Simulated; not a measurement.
## Single-point calculation of CuO$_{2}$

- system: CuO$_{2}$ (6 atoms in the cell)
- method: DFT PBE, scalar-relativistic, plane waves, PAW, spin-polarised

The structure derives from a Materials Project entry. It belongs to a series of runs on one base structure; here: ferromagnetic, doubled cell. Figures and captions count atoms from 1; the log counts them from 0 in places.

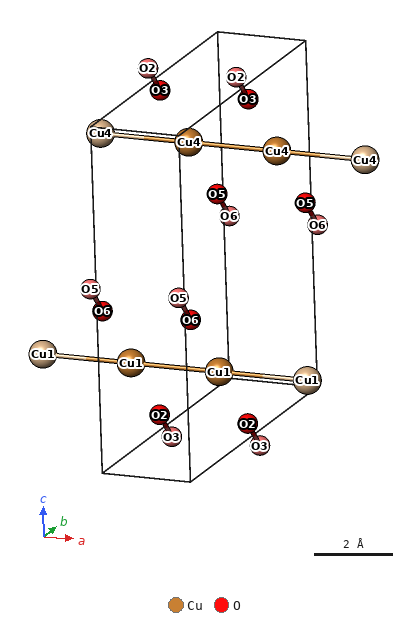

Fig. 1: The structure (ball-and-stick view of the reduced cell, seen slightly off an axis; neighbours outside the cell are drawn fainter; atoms are numbered from 1 in the order of the input).

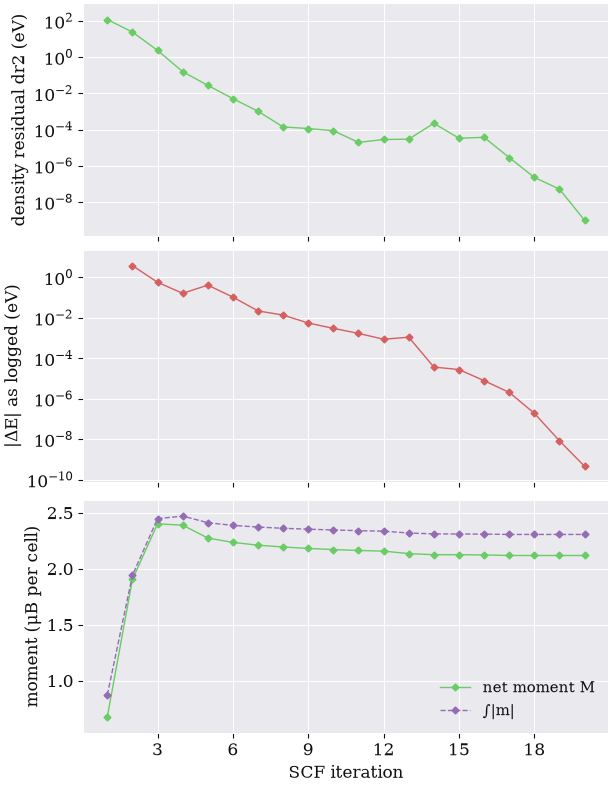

Fig. 2: Convergence of the self-consistent field: density residual dr2, size of the energy change and magnetic moment against the SCF iteration. The residual comes down, with one marked jump up, by a factor of about 7, at step 14. The net moment goes from 0.7 to 2.1 μB per cell.

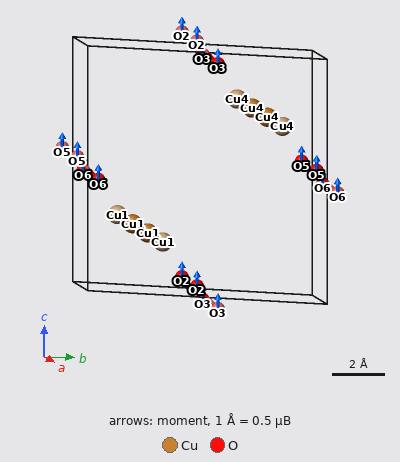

Fig. 3: Magnetic moments of the sites as blue arrows (ball-and-stick view of the reduced cell, seen slightly off an axis; neighbours outside the cell are drawn fainter; atoms are numbered from 1 in the order of the input); small moments hardly show. The run is collinear, so the axis drawn is arbitrary. Site moments: all 4 O atoms (0.31 μB). They are counted near the atoms and needn't add up to the moment of the cell.

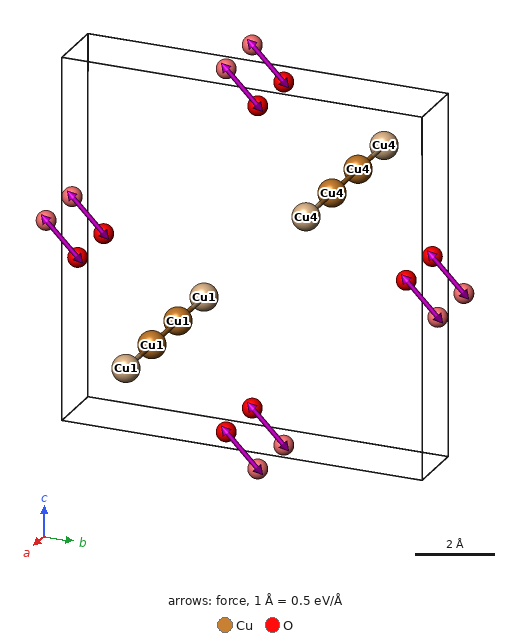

Fig. 4: Forces on the atoms as pink arrows (ball-and-stick view of the reduced cell, seen slightly off an axis; neighbours outside the cell are drawn fainter; atoms are numbered from 1 in the order of the input). The largest act on all 4 O atoms (0.72 eV/Å). The geometry is not a stationary point of this energy.

The input that produced these results follows, with the program's output.

The input:
```yaml
crystal:
  lattice:
    - [2.421291, 0.0, 0.0]
    - [0.0, 6.445952, 7.067043]
    - [0.0, 0.0, 14.134086]
  atoms:
    - { symbol: Cu, position: [0.0, 0.5, 0.75] }
    - { symbol: O, position: [0.0, 0.5, 0.9562175], spin: 1.0 }
    - { symbol: O, position: [0.0, 0.5, 0.0437825], spin: 1.0 }
    - { symbol: Cu, position: [0.0, 0.5, 0.25] }
    - { symbol: O, position: [0.0, 0.5, 0.4562175], spin: 1.0 }
    - { symbol: O, position: [0.0, 0.5, 0.5437825], spin: 1.0 }
basis:
  ecutwfc: 420
kpoints:
  mp_grid: { grid: [18, 8, 8] }
hamiltonian:
  xc: pbe
scf:
  occupations: { method: gaussian, width: 0.1 }
  lower_state_search: "off"
output:
  forces: true
  stress: true
  eigenvalues: true
  populations: true
magnetization:
  spin_polarized: true
```

Run as:
```bash
dft run input.yaml --threads 1 --pin off --max-ram 2560MiB --backend cpu --events-out ev --progress --plain --runs-dir out
```

Output:
```
Engine: dft, x86_64-unknown-linux-gnu
Pseudopotentials: kind: paw
Pseudopotential: Cu, paw, valence charge 19, recommended cutoff 420 eV (normal), Cu.paw
Pseudopotential: O, paw, valence charge 6, recommended cutoff 420 eV (normal), O.paw
Functional definition: PBE
  parameter kappa = 0.804
  parameter beta = 0.06672455060314922
  exchange = pbe_x(kappa = kappa, mu = beta*pi^2/3)
  correlation = pbe_c(beta = beta)
Crystal: 6 atoms, lattice volume = 220.598 Å³
Basis set: ecut = 420 eV, 4239 PW (Γ), exchange–correlation on 36×128×192 points (8 copies of the dense FFT grid, shifted against one another)
Bands: 40, of which v1, the nominal top of the filled ones, is band 31 counted from 1 (30 counted from 0)
Symmetry: 16 space group operations
Space group: Pmmm (ITA 47), of the structure as read, at distance tolerance 6.0e-5 Å
Magnetic group: BNS 47.249 (UNI 347), of the structure as read, at distance tolerance 6.0e-5 Å
k-points: 210 of 1152
Non-local potential: Cu, projectors of the file, l = 0: 3, l = 1: 2, l = 2: 3, l = 3: 1
Non-local potential: O, projectors of the file, l = 0: 2, l = 1: 2, l = 2: 1
PAW form: soft (Blöchl's): semilocal exchange-correlation on the pseudo side does not see the compensation charge
PAW one-centre angular grid: Cu, 590 points (default); XC on 64 Gauss nodes
PAW one-centre angular grid: O, 110 points (default); XC on 64 Gauss nodes
Initial density: superposition of atomic densities (neutral atoms: chi_scale 0, normalization atom)
Starting moments: Σ|m| = 4 μB on 4 of 6 sites
Initial wavefunctions: pseudopotential atomic-orbital guess
Functional: x = pbe(κ = 0.804, μ = 0.2195149727645171), c = pbe(β = 0.06672455060314922)
SCF iter   1: F=—  HF=-15509.509668 eV  |F-HF|=—  |Δ(HF+E_count)|=         —  Δρ=1.26e-1 (↑1.00e-1 ↓1.26e-1)  dr2=1.21e2  dr2_m=2.46e0  M=0.677 μB ∫|m|=0.873 μB  β_m=0.30  ethr=3.10e-3  ⟨swp⟩=6.5  Hψ=71592  notcnv=0  defer=104
preconditioner: auto → LDOS  [metal: Δε(μ)=0.009 eV  Ē_g=8.492 eV  σ=0.100 eV  W_gap=0.05  n_scr=36 (ndim 8)  ℏωp=16.2 eV  f_vac=0.536  D(μ)=12.20/eV (n_scr^D=118)]
spin=Collinear: LDOS preconditioning applied to the charge; magnetization (m = ρ↑ − ρ↓) channel mixes plain (no charge-response kernel on spin).
SCF iter   2: F=—  HF=-15505.656307 eV  |F-HF|=—  |Δ(HF+E_count)|=    3.85e0  Δρ=5.48e-2 (↑4.59e-2 ↓5.48e-2)  dr2=2.46e1  dr2_m=4.39e-1  M=1.904 μB ∫|m|=1.941 μB  β_m=0.30  ethr=3.10e-3  ⟨swp⟩=2.8  Hψ=31675  notcnv=0  defer=984
SCF iter   3: F=—  HF=-15505.082294 eV  |F-HF|=—  |Δ(HF+E_count)|=   5.74e-1  Δρ=2.65e-2 (↑1.82e-2 ↓2.65e-2)  dr2=2.38e0  dr2_m=3.92e-1  M=2.401 μB ∫|m|=2.447 μB  β_m=0.30  ethr=3.10e-3  ⟨swp⟩=2.0  Hψ=21787  notcnv=0  defer=989
SCF iter   4: F=—  HF=-15505.244971 eV  |F-HF|=—  |Δ(HF+E_count)|=   1.63e-1  Δρ=1.71e-2 (↑9.50e-3 ↓1.71e-2)  dr2=1.60e-1  dr2_m=2.83e-1  M=2.389 μB ∫|m|=2.470 μB  β_m=1.00  ethr=3.10e-3  ⟨swp⟩=1.0  Hψ=16778  notcnv=0  defer=989
SCF iter   5: F=—  HF=-15505.660959 eV  |F-HF|=—  |Δ(HF+E_count)|=   4.16e-1  Δρ=3.71e-3 (↑2.42e-3 ↓3.71e-3)  dr2=2.79e-2  dr2_m=8.84e-3  M=2.274 μB ∫|m|=2.411 μB  β_m=0.30  ethr=2.58e-4  ⟨swp⟩=2.0  Hψ=30088  notcnv=0  defer=1016
SCF iter   6: F=—  HF=-15505.767060 eV  |F-HF|=—  |Δ(HF+E_count)|=   1.06e-1  Δρ=2.94e-3 (↑2.94e-3 ↓1.31e-3)  dr2=5.16e-3  dr2_m=7.64e-3  M=2.235 μB ∫|m|=2.387 μB  β_m=0.30  ethr=4.50e-5  ⟨swp⟩=2.0  Hψ=30339  notcnv=0  defer=1301
SCF iter   7: F=—  HF=-15505.789143 eV  |F-HF|=—  |Δ(HF+E_count)|=   2.21e-2  Δρ=2.07e-3 (↑1.31e-3 ↓2.07e-3)  dr2=1.03e-3  dr2_m=5.40e-3  M=2.210 μB ∫|m|=2.372 μB  β_m=0.30  ethr=8.33e-6  ⟨swp⟩=2.0  Hψ=27574  notcnv=0  defer=1301
SCF iter   8: F=—  HF=-15505.802882 eV  |F-HF|=—  |Δ(HF+E_count)|=   1.37e-2  Δρ=1.42e-3 (↑1.31e-3 ↓1.42e-3)  dr2=1.41e-4  dr2_m=3.74e-3  M=2.194 μB ∫|m|=2.361 μB  β_m=0.30  ethr=1.66e-6  ⟨swp⟩=2.0  Hψ=25979  notcnv=0  defer=1301
SCF iter   9: F=—  HF=-15505.808440 eV  |F-HF|=—  |Δ(HF+E_count)|=   5.56e-3  Δρ=1.13e-3 (↑1.12e-3 ↓1.13e-3)  dr2=1.15e-4  dr2_m=2.53e-3  M=2.181 μB ∫|m|=2.353 μB  β_m=0.30  ethr=2.28e-7  ⟨swp⟩=2.0  Hψ=24545  notcnv=0  defer=1301
SCF iter  10: F=—  HF=-15505.811474 eV  |F-HF|=—  |Δ(HF+E_count)|=   3.03e-3  Δρ=9.46e-4 (↑9.00e-4 ↓9.46e-4)  dr2=8.71e-5  dr2_m=1.71e-3  M=2.171 μB ∫|m|=2.346 μB  β_m=0.30  ethr=1.85e-7  ⟨swp⟩=2.0  Hψ=24395  notcnv=0  defer=1301
SCF iter  11: F=—  HF=-15505.813188 eV  |F-HF|=—  |Δ(HF+E_count)|=   1.71e-3  Δρ=7.55e-4 (↑7.40e-4 ↓7.55e-4)  dr2=1.97e-5  dr2_m=1.13e-3  M=2.163 μB ∫|m|=2.340 μB  β_m=0.30  ethr=1.41e-7  ⟨swp⟩=2.0  Hψ=22607  notcnv=0  defer=1301
Mixer restart at iter 11: flushing history
spin-set hold released at iteration 11 (site moments contracting): the magnetisation degrees of freedom join the quasi-Newton model from the next iteration; the mixer history was flushed
SCF iter  12: F=—  HF=-15505.814066 eV  |F-HF|=—  |Δ(HF+E_count)|=   8.78e-4  Δρ=6.33e-4 (↑6.03e-4 ↓6.33e-4)  dr2=2.85e-5  dr2_m=7.67e-4  M=2.157 μB ∫|m|=2.335 μB  β_m=0.54  ethr=3.17e-8  ⟨swp⟩=2.0  Hψ=23201  notcnv=0  defer=1301
SCF iter  13: F=—  HF=-15505.815172 eV  |F-HF|=—  |Δ(HF+E_count)|=   1.11e-3  Δρ=1.94e-4 (↑1.94e-4 ↓1.87e-4)  dr2=2.98e-5  dr2_m=7.05e-5  M=2.135 μB ∫|m|=2.319 μB  β_m=0.82  ethr=3.17e-8  ⟨swp⟩=2.9  Hψ=31227  notcnv=0  defer=1301
SCF iter  14: F=—  HF=-15505.815208 eV  |F-HF|=—  |Δ(HF+E_count)|=   3.69e-5  Δρ=3.20e-4 (↑1.02e-4 ↓3.20e-4)  dr2=2.23e-4  dr2_m=2.63e-5  M=2.125 μB ∫|m|=2.311 μB  β_m=0.82  ethr=3.17e-8  ⟨swp⟩=2.0  Hψ=28561  notcnv=0  defer=1301
SCF iter  15: F=—  HF=-15505.815181 eV  |F-HF|=—  |Δ(HF+E_count)|=   2.79e-5  Δρ=1.20e-4 (↑1.20e-4 ↓1.70e-5)  dr2=3.36e-5  dr2_m=6.46e-6  M=2.125 μB ∫|m|=2.310 μB  β_m=0.91  ethr=3.17e-8  ⟨swp⟩=2.0  Hψ=28567  notcnv=0  defer=1301
SCF iter  16: F=—  HF=-15505.815188 eV  |F-HF|=—  |Δ(HF+E_count)|=   7.87e-6  Δρ=1.13e-4 (↑1.13e-4 ↓5.34e-5)  dr2=3.75e-5  dr2_m=2.24e-6  M=2.123 μB ∫|m|=2.309 μB  β_m=0.95  ethr=3.17e-8  ⟨swp⟩=2.0  Hψ=21256  notcnv=0  defer=1301
SCF iter  17: F=—  HF=-15505.815186 eV  |F-HF|=—  |Δ(HF+E_count)|=   2.07e-6  Δρ=2.45e-5 (↑2.45e-5 ↓1.88e-5)  dr2=2.86e-6  dr2_m=6.67e-8  M=2.118 μB ∫|m|=2.306 μB  β_m=0.85  ethr=3.17e-8  ⟨swp⟩=1.9  Hψ=19582  notcnv=0  defer=1301
SCF iter  18: F=—  HF=-15505.815187 eV  |F-HF|=—  |Δ(HF+E_count)|=   1.92e-7  Δρ=6.27e-6 (↑5.52e-6 ↓6.27e-6)  dr2=2.29e-7  dr2_m=4.89e-9  M=2.118 μB ∫|m|=2.306 μB  β_m=0.88  ethr=4.62e-9  ⟨swp⟩=2.0  Hψ=23220  notcnv=0  defer=1301
iter 19 met the thresholds in force, and the SCF goes on: an eigenvalue changes by 1.17 meV, over its tolerance of 0.50 meV (output.eigenvalues, Limitations)
SCF iter  19: F=-15505.815186 eV  HF=-15505.815187 eV  |F-HF|=5.10e-8  |Δ(HF+E_count)|=   8.39e-9  Δρ=3.65e-6 (↑2.07e-6 ↓3.65e-6)  dr2=5.19e-8  dr2_m=1.86e-9  M=2.118 μB ∫|m|=2.306 μB  β_m=0.80  ethr=1.61e-10  ⟨swp⟩=9.6  Hψ=60482  notcnv=0
SCF iter  20: F=-15505.815187 eV  HF=-15505.815187 eV  |F-HF|=8.19e-10  |Δ(HF+E_count)|=  4.60e-10  Δρ=7.33e-7 (↑2.48e-7 ↓7.33e-7)  dr2=9.87e-10  dr2_m=2.41e-10  M=2.118 μB ∫|m|=2.306 μB  ethr=8.37e-11  ⟨swp⟩=2.9  Hψ=48914  notcnv=0
the search or the solves at the SCF's close seem to have found levels that the self-consistency loop had missed (the run counts 1). By its estimate they hold under 1e-12 electrons; where the run keeps them, the occupations were computed again with them
SCF 1 converged in 20 iterations: F = -15505.815187 eV  dr2 = 9.87e-10
  greatest PAW one-centre occupation: 1.000 electrons in one spin orbital (limit 2), on the Cu atom at site 3 (counted from 0), in its partial waves of l = 0
SCF converged after 20 iterations
an eigenvalue changed by more than its tolerance at an iteration that met the thresholds in force, so the SCF went on 1 time: the last check found none over its tolerance
Magnetization: 2.1177 μB (32.0588 up, 29.9412 down)
Absolute magnetization: 2.3221 μB (∫|ρ↑−ρ↓|, with the PAW one-centre terms)
Spin contamination: 0.0913 ħ² per cell (⟨S²⟩ above its minimum at these occupations)
Per-site moments (μB) at R_I (Å): [(0.0036558633590648725, 0.9987825375), (0.3078423466231014, 0.5105311367433746), (0.3078423466231015, 0.5105311367433746), (0.0036558633590648725, 0.9987825375), (0.30784234662310206, 0.5105311367433754), (0.30784234662310206, 0.5105311367433754)]
Free energy (F): -15505.815187 eV
Harris-Foulkes:  -15505.815187 eV  (|F-HF|=8.19e-10)
Internal energy: -15505.797480 eV  (E = F + TS)
E sigma→0 (E₀):  -15505.806333 eV
Entropy (-TS):   -0.017706 eV (-2.951 meV/atom)
Fermi energy:    -1.338539 eV
--- Per-component energies (eV) ---
  E_band       = -1605.254798
  E_kinetic    = 1282.852294
  E_local      = -19249.311363  (includes V_loc(G=0)·N_el)
  E_nonlocal   = 1000.944628
  E_hartree    = 8517.055841
  E_xc         = -458.371889
  E_vxc        = -585.782787  (∫ρ·V_xc dr)
  E_paw        = -3978.813464  (= ΣΔE_a)
  E_vpaw       = -1088.074330  (= ΣTr[D̂ρ^β])
  E_aug_tail   = 0.009824  (compensation charges beyond the density's cutoff)
  E_ewald      = -2620.163351
  E_smearing   = -0.017706  (= −TS)
  E_closure    = 0.000000  (closes the sum)
  Σ components = -15505.815187   (vs F -15505.815187, Δ=0.00e0)
--- Forces (eV/Å), atoms counted from 1 ---
  atom   1  Cu     0.00000000     0.00000000     0.00000000
  atom   2  O      0.00000000    -0.00000000     0.72472839
  atom   3  O      0.00000000    -0.00000000    -0.72472839
  atom   4  Cu     0.00000000     0.00000000     0.00000000
  atom   5  O      0.00000000    -0.00000000     0.72472839
  atom   6  O      0.00000000    -0.00000000    -0.72472839
  max |Σ_I F_I| component: 1.08e-19 eV/Å
--- Stress (GPa, compression-positive) ---
       -0.972620       0.000000       0.000000
       -0.000000      -0.017775       0.000000
        0.000000       0.000000      -0.879097
  P = ⅓ Tr σ = -0.6232 GPa (-6.232 kbar)
--- Band table (eV; the first three rows and the last of 420) ---
  k-point 0 ↑: bands = ["-111.8142", "-111.8142", "-69.2955", "-69.2955", "-69.1648", "-69.1648", "-69.1636", "-69.1636", "-28.0136", "-28.0136", "-16.5425", "-16.5392", "-9.4504", "-9.4097", "-9.1525", "-9.1508", "-6.3079", "-6.3077", "-4.1555", "-4.1012", "-2.8794", "-2.8549", "-2.0955", "-2.0668", "-2.0654", "-2.0217", "-2.0055", "-1.8394", "-1.4444", "-1.4444", "-1.4432", "-1.4406", "-0.3179", "-0.3146", "1.6224", "2.2592", "2.2723", "3.1804", "3.5568", "4.0614"]
  k-point 1 ↑: bands = ["-111.8142", "-111.8142", "-69.2955", "-69.2955", "-69.1648", "-69.1648", "-69.1636", "-69.1636", "-28.0136", "-28.0136", "-16.5424", "-16.5393", "-9.4489", "-9.4113", "-9.1523", "-9.1509", "-6.3078", "-6.3077", "-4.1534", "-4.1032", "-2.8786", "-2.8559", "-2.0943", "-2.0672", "-2.0630", "-2.0163", "-2.0076", "-1.8474", "-1.4444", "-1.4444", "-1.4431", "-1.4407", "-0.3179", "-0.3148", "1.6362", "2.2212", "2.2870", "3.1228", "3.6422", "4.1178"]
  k-point 2 ↑: bands = ["-111.8142", "-111.8142", "-69.2955", "-69.2955", "-69.1648", "-69.1648", "-69.1636", "-69.1636", "-28.0136", "-28.0136", "-16.5420", "-16.5397", "-9.4445", "-9.4158", "-9.1523", "-9.1512", "-6.3078", "-6.3075", "-4.1474", "-4.1090", "-2.8759", "-2.8586", "-2.0908", "-2.0694", "-2.0562", "-2.0138", "-1.9995", "-1.8698", "-1.4444", "-1.4444", "-1.4428", "-1.4410", "-0.3177", "-0.3153", "1.6776", "2.1027", "2.3661", "2.9843", "3.8565", "4.2421"]
  k-point 209 ↓: bands = ["-111.7873", "-111.7873", "-69.4074", "-69.4074", "-69.1332", "-69.1332", "-69.1241", "-69.1241", "-26.6901", "-26.6901", "-14.6169", "-14.6145", "-9.4981", "-9.4970", "-8.1116", "-8.0936", "-6.8055", "-6.8047", "-2.9835", "-2.7459", "-2.7210", "-2.7195", "-2.7189", "-2.4471", "-1.7692", "-1.7667", "-1.7544", "-1.7507", "-1.4949", "-1.4595", "-0.2548", "-0.2379", "2.5300", "2.6004", "4.6145", "5.0398", "7.0396", "7.5120", "8.3263", "8.4292"]
--- Löwdin populations: 6 sites ---
  site symbol       q [e]    m [muB]
     0     Cu     18.8694    -0.0241
     1      O      6.0013     0.5397
     2      O      6.0013     0.5397
     3     Cu     18.8694    -0.0241
     4      O      6.0013     0.5397
     5      O      6.0013     0.5397
  spilling = 0.004131 (of n_electrons = 62.000000)
```

File populations.tsv:
```
# site	symbol	l	j	q_up	q_dn
# orbitals = lowdin
# n_electrons = 62.000000
# spilling = 0.004131
0	Cu	0_3S	-	0.999287	0.999290
0	Cu	0_4S	-	0.476759	0.509499
0	Cu	1_3P	-	2.999528	2.999551
0	Cu	2_3D	-	4.947077	4.938378
1	O	0_2S	-	0.908369	0.902744
1	O	1_2P	-	2.362130	1.828046
2	O	0_2S	-	0.908369	0.902744
2	O	1_2P	-	2.362130	1.828046
3	Cu	0_3S	-	0.999287	0.999290
3	Cu	0_4S	-	0.476759	0.509499
3	Cu	1_3P	-	2.999528	2.999551
3	Cu	2_3D	-	4.947077	4.938378
4	O	0_2S	-	0.908369	0.902744
4	O	1_2P	-	2.362130	1.828046
5	O	0_2S	-	0.908369	0.902744
5	O	1_2P	-	2.362130	1.828046
```

Results in brief:

```csv
quantity,value
outcome,converged
space group (tolerance 0.01 Å),Pmmm (47)
electrons treated,62
free energy,−15505.8152 eV
Fermi energy,−1.339 eV
gap on the k-point mesh,none (metallic)
net moment of the cell,2.12 μB
integrated absolute moment,2.32 μB
pressure,−0.62 GPa
largest force (length of the vector),0.725 eV/Å
hardware,"1 thread of Intel Xeon (Granite Rapids), 32 GiB of memory available, shared host"
wall time,2.7 min
peak memory,2.2 GiB
```
